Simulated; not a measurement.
**C4H2N2: harmonic frequencies at the relaxed geometry in Python**

At which frequencies does C4H2N2 vibrate? Aim: harmonic frequencies at the relaxed geometry, for C4H2N2, run from a script.

Computed with an electronic-structure code through its Python package. Level of theory: B3LYP/def2-SVP.

**Measured values to compare with.**

“The rich interstellar reservoir of dinitriles: Detection of malononitrile and maleonitrile in TMC-1”, 2024, arxiv:2408.02843 reports, for the gas of C4H2N2: rotational constant 6579.27 ± 0.00089 MHz.

The results are compared with them further down.

## (1) Starting point

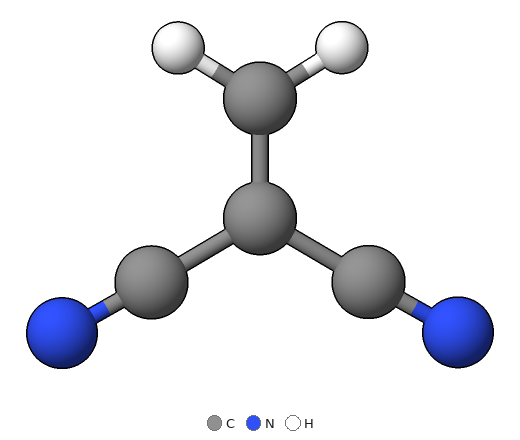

The structure that the script starts from, seen from a chosen angle (carbon grey, nitrogen blue, hydrogen white).

The script holds or builds the structure itself.

## (2) The script

freq_c4h2n2.py reads:

```python
import itertools

import dft
from ase.data import atomic_numbers, covalent_radii
import numpy as np

GEOMETRY = """
C    -0.12590   -1.13000    0.38090
C     0.01530    0.13720   -0.04620
C     1.30850    0.72370   -0.14140
N     2.37150    1.18360   -0.21200
C    -1.12700    0.90520   -0.40760
N    -2.07090    1.51480   -0.69760
H     0.73210   -1.73570    0.66230
H    -1.10350   -1.59880    0.46160
"""

molecule = dft.Crystal.molecule()
for line in GEOMETRY.strip().splitlines():
    symbol, *xyz = line.split()
    molecule = molecule.atom(symbol, [float(v) for v in xyz])

base = (
    molecule.calculation()
    .basis(gaussian="def2-SVP")
    .functional("b3lyp")
    .scf(lower_state_search="standard")
)
symbols = [site.symbol for site in molecule.cartesian_sites]
start = np.array([site.position_ang for site in molecule.cartesian_sites], dtype=float)
report = base.relax(force_tolerance=0.003, max_steps=100).run().report
end = np.array(report["positions_ang"])

radius = [covalent_radii[atomic_numbers[s]] for s in symbols]
span = lambda where, i, j: np.linalg.norm(where[i] - where[j])
bonded = [(i, j) for i, j in itertools.combinations(range(len(symbols)), 2) if min(span(start, i, j), span(end, i, j)) < 1.2 * (radius[i] + radius[j])]
print("pair        before    after (A)")
for i, j in bonded:
    print(f"{symbols[i]}{i}-{symbols[j]}{j}".ljust(10), f"{span(start, i, j):8.4f} {span(end, i, j):8.4f}")

minimum = dft.Crystal.molecule()
for symbol, place in zip(symbols, end):
    minimum = minimum.atom(symbol, place.tolist())
vibrating = (
    minimum.calculation()
    .basis(gaussian="def2-SVP")
    .functional("b3lyp")
    .scf(lower_state_search="standard")
    .phonons(temperatures=(200, 600, 100))
)
vib = vibrating.run().report["vibrations"]
sums = vib["harmonic_sums"]
modes = [m["omega_inv_cm"] for m in sums["modes_at_gamma"] if m["rigid_motion"] == "no"]
for number, w in enumerate(modes, start=1):
    print(f"mode {number:2d} {w:9.1f} 1/cm {w / 8065.544 * 1000:8.2f} meV")
print("imaginary modes:", sum(w < 0 for w in modes), " zero-point energy:", round(sums["zero_point_energy_ev"], 4), "eV")
print("T (K)   F_vib (eV)   S_vib (meV/K)   C_vib (meV/K)")
for row in zip(sums["temperatures_k"], sums["vibrational_free_energy_ev"], vib["entropy_ev_per_k"], vib["heat_capacity_ev_per_k"]):
    print(f"{row[0]:6.1f} {row[1]:11.4f} {1000 * row[2]:13.4f} {1000 * row[3]:15.4f}")
```

## (3) The calls as engine input

The package turns the script's settings into the engine's input (first run):

```yaml
crystal:
  periodic: [false, false, false]
  atoms:
    - { symbol: C, position_ang: [-0.1259, -1.13, 0.3809] }
    - { symbol: C, position_ang: [0.0153, 0.1372, -0.0462] }
    - { symbol: C, position_ang: [1.3085, 0.7237, -0.1414] }
    - { symbol: "N", position_ang: [2.3715, 1.1836, -0.212] }
    - { symbol: C, position_ang: [-1.127, 0.9052, -0.4076] }
    - { symbol: "N", position_ang: [-2.0709, 1.5148, -0.6976] }
    - { symbol: H, position_ang: [0.7321, -1.7357, 0.6623] }
    - { symbol: H, position_ang: [-1.1035, -1.5988, 0.4616] }
basis:
  gaussian:
    orbitals: def2-SVP
hamiltonian:
  xc: b3lyp
scf:
  lower_state_search: standard
relax:
  f_tol: 0.003
  max_steps: 100
```

## (4) The run

Run with:

```console
$ python freq_c4h2n2.py
```

Output:

```text
pair        before    after (A)
C0-C1        1.3447   1.3498
C0-H6        1.0873   1.0916
C0-H7        1.0872   1.0916
C1-C2        1.4232   1.4418
C1-C4        1.4231   1.4418
C2-N3        1.1604   1.1598
C4-N5        1.1605   1.1598
mode  1     141.9 1/cm    17.59 meV
mode  2     239.7 1/cm    29.72 meV
mode  3     253.0 1/cm    31.37 meV
mode  4     383.2 1/cm    47.51 meV
mode  5     507.4 1/cm    62.90 meV
mode  6     603.3 1/cm    74.80 meV
mode  7     689.6 1/cm    85.50 meV
mode  8     751.1 1/cm    93.13 meV
mode  9     757.1 1/cm    93.87 meV
mode 10     950.5 1/cm   117.84 meV
mode 11     992.8 1/cm   123.10 meV
mode 12    1284.7 1/cm   159.29 meV
mode 13    1412.9 1/cm   175.18 meV
mode 14    1656.7 1/cm   205.40 meV
mode 15    2367.8 1/cm   293.57 meV
mode 16    2374.8 1/cm   294.44 meV
mode 17    3167.2 1/cm   392.68 meV
mode 18    3280.4 1/cm   406.72 meV
imaginary modes: 0  zero-point energy: 1.3523 eV
T (K)   F_vib (eV)   S_vib (meV/K)   C_vib (meV/K)
 200.0      1.3360        0.2312          0.3597
 300.0      1.3038        0.4146          0.5516
 400.0      1.2532        0.5951          0.7049
 500.0      1.1851        0.7659          0.8252
 600.0      1.1004        0.9252          0.9221
```

Run time: 2.6 min. Hardware: 1 thread of Arm Neoverse V1, shared host; peak memory 0.27 GiB.

## (5) What changed from run to run

The engine's inputs for the other runs:

Run 2, against run 1:

```diff
@@ -4,8 +4,8 @@
-    - { symbol: C, position_ang: [-0.1259, -1.13, 0.3809] }
-    - { symbol: C, position_ang: [0.0153, 0.1372, -0.0462] }
-    - { symbol: C, position_ang: [1.3085, 0.7237, -0.1414] }
-    - { symbol: "N", position_ang: [2.3715, 1.1836, -0.212] }
-    - { symbol: C, position_ang: [-1.127, 0.9052, -0.4076] }
-    - { symbol: "N", position_ang: [-2.0709, 1.5148, -0.6976] }
-    - { symbol: H, position_ang: [0.7321, -1.7357, 0.6623] }
-    - { symbol: H, position_ang: [-1.1035, -1.5988, 0.4616] }
+    - { symbol: C, position_ang: [-0.12951679491615314, -1.1627574592664598, 0.3919541190661399] }
+    - { symbol: C, position_ang: [0.01217458084938401, 0.10930030632663124, -0.036720565299090256] }
+    - { symbol: C, position_ang: [1.3084675561096768, 0.7313011239349361, -0.14399327983851773] }
+    - { symbol: "N", position_ang: [2.3532125685856995, 1.227652743866982, -0.2288175464804112] }
+    - { symbol: C, position_ang: [-1.1253163122213725, 0.9127325620334479, -0.4100572214597072] }
+    - { symbol: "N", position_ang: [-2.043148985778516, 1.5554006261138522, -0.7094116882073632] }
+    - { symbol: H, position_ang: [0.7433571981538136, -1.756252314178865, 0.670277531957902] }
+    - { symbol: H, position_ang: [-1.1191298107825325, -1.6173775888305246, 0.4667686502610477] }
@@ -19,3 +19,5 @@
-relax:
-  f_tol: 0.003
-  max_steps: 100
+phonons:
+  temperatures:
+    t_min: 200.0
+    t_max: 600.0
+    t_step: 100.0
```

## (6) Run by run

The 2 runs, in the order started:

```csv
run,kind of run,energy from run 1 (eV),SCF cycles in all,CPU time (s)
1,relaxation,0.0000,69,27
2,phonons,0.0000,305,130
```

## (7) The relaxation of run 1, step by step

The steps of the relaxation:

| step | energy from step 1 (eV) | largest force component (eV/Å) |
| --- | --- | --- |
| 1 | 0.0000 | 0.6441 |
| 2 | -0.0186 | 0.3327 |
| 3 | -0.0228 | 0.0311 |
| 4 | -0.0230 | 0.0310 |
| 5 | -0.0231 | 0.0242 |
| 6 | -0.0232 | 0.0007 |

Step 1 is the start.

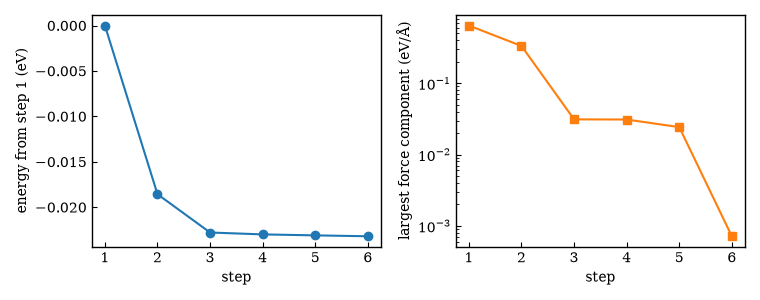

Energy and largest force along the relaxation.

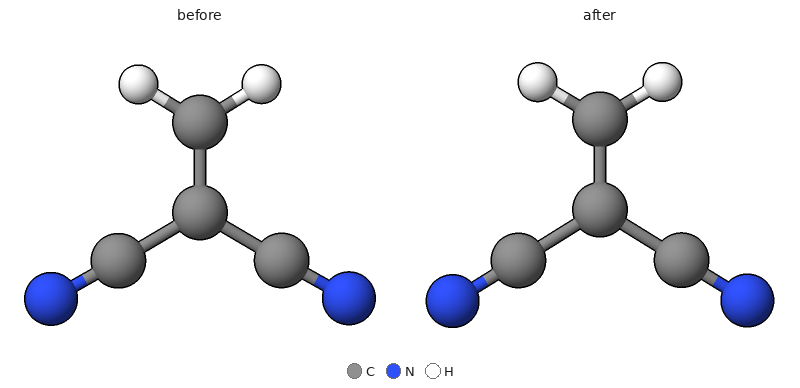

Before and after, at one scale.

Before: Bond lengths: C1–C2 1.345 Å, C2–C3 1.423 Å, C3–N4 1.160 Å, C2–C5 1.423 Å, C5–N6 1.160 Å, C1–H7 1.087 Å, C1–H8 1.087 Å. Angles: C1–C2–C3 120.3°, C1–C2–C5 120.3°, C3–C2–C5 119.3°, C2–C1–H7 121.6°, C2–C1–H8 121.6°, H7–C1–H8 116.8°, C2–C3–N4 178.9°, C2–C5–N6 178.9°.

After: Bond lengths: C1–C2 1.350 Å, C2–C3 1.442 Å, C3–N4 1.160 Å, C2–C5 1.442 Å, C5–N6 1.160 Å, C1–H7 1.092 Å, C1–H8 1.092 Å. Angles: C1–C2–C3 121.6°, C1–C2–C5 121.6°, C3–C2–C5 116.7°, C2–C1–H7 120.6°, C2–C1–H8 120.6°, H7–C1–H8 118.8°, C2–C3–N4 179.8°, C2–C5–N6 179.8°.

## (8) Harmonic frequencies

Frequencies (cm⁻¹; negative: imaginary): 142, 240, 253, 383, 507, 603, 690, 751, 757, 950, 993, 1285, 1413, 1657, 2368, 2375, 3167, 3280.

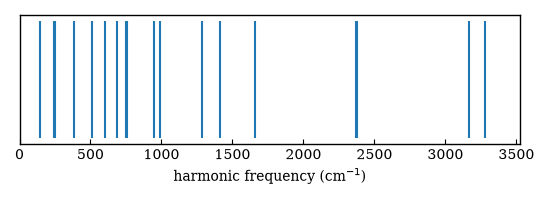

The harmonic frequencies as lines of equal height (no intensities).

## (9) Summary of results

```
                             quantity        value
                        runs compared            2
     moves of the relaxation of run 1            5
               energy gained in run 1     0.023 eV
last largest force component of run 1  0.0007 eV/Å
                    highest frequency    3280 cm⁻¹
                      imaginary modes            0
                    zero-point energy     1.352 eV
```

The dearest, run 2 (phonons), took some 4.9 times as long as run 1 (relaxation). The relaxed geometry gives a rotational constant A of 6483.2 MHz for the commonest isotopes; measured is 6579.27 MHz (“The rich interstellar reservoir of dinitriles: Detection of malononitrile and maleonitrile in TMC-1”, 2024, arxiv:2408.02843), a miss of -1.5 %. Ground-state constants hold zero-point motion. Run 1: The relaxation took 5 moves; the largest shift is 0.051 Å. All frequencies are real, so the geometry is a minimum. The values are harmonic; measured fundamentals also hold anharmonic shifts, mostly downward for stretches. Notes:
- The frequencies are harmonic and unscaled, in a modest basis.
- b3lyp holds the VWN-RPA fit, as in Gaussian; the form of ORCA and Turbomole is b3lyp5.
